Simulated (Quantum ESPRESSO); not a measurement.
# Zone-centre vibrations of KBr

KBr in the cubic space group Pm3̄m, with a = 3.833 Å. Zone-centre modes computed with LDA in Quantum ESPRESSO, at the computed lattice constants. Each line is drawn with a width of 4 cm⁻¹, chosen for the plot; the lines are those of transverse modes, and the longitudinal ones of polar modes lie higher.

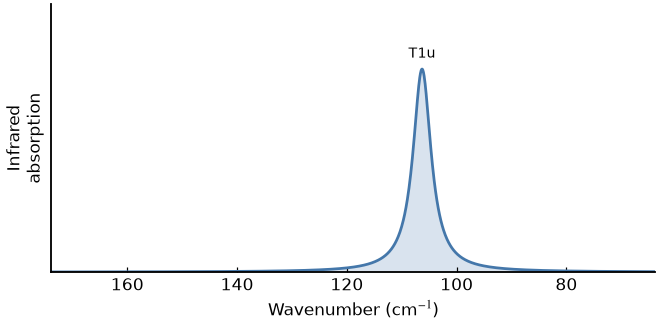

With two atoms in the primitive cell there are 3 optical modes. The two transverse ones lie at 106.3 cm⁻¹; the longitudinal one is lifted by its electric field.

This is not the usual form of KBr, which has the space group Fm3̄m.

Measured cost of this study's runs, whether or not they are used above (LDA, KBr, 2 atoms, k-mesh 6×6×6, cutoff 40 Ry), on shared hosts:

| program | run | q-mesh | hardware | wall time |
| --- | --- | --- | --- | --- |
| Quantum ESPRESSO's pw.x | SCF | – | 4 MPI ranks of AMD EPYC 9R45 (Zen 5) | 2.6 s |
| Quantum ESPRESSO's ph.x | phonons by linear response | 2×2×2 | 4 MPI ranks of AMD EPYC 9R45 (Zen 5) | 51 s |
| Quantum ESPRESSO's dynmat.x | zone-centre modes, IR and Raman | – | 1 thread of AMD EPYC 9R45 (Zen 5) | 0.58 s |

Each time is that of one step. Some steps read the files of earlier runs, which need not all be listed here.

[This study's Quantum ESPRESSO runs used version 7.5.]
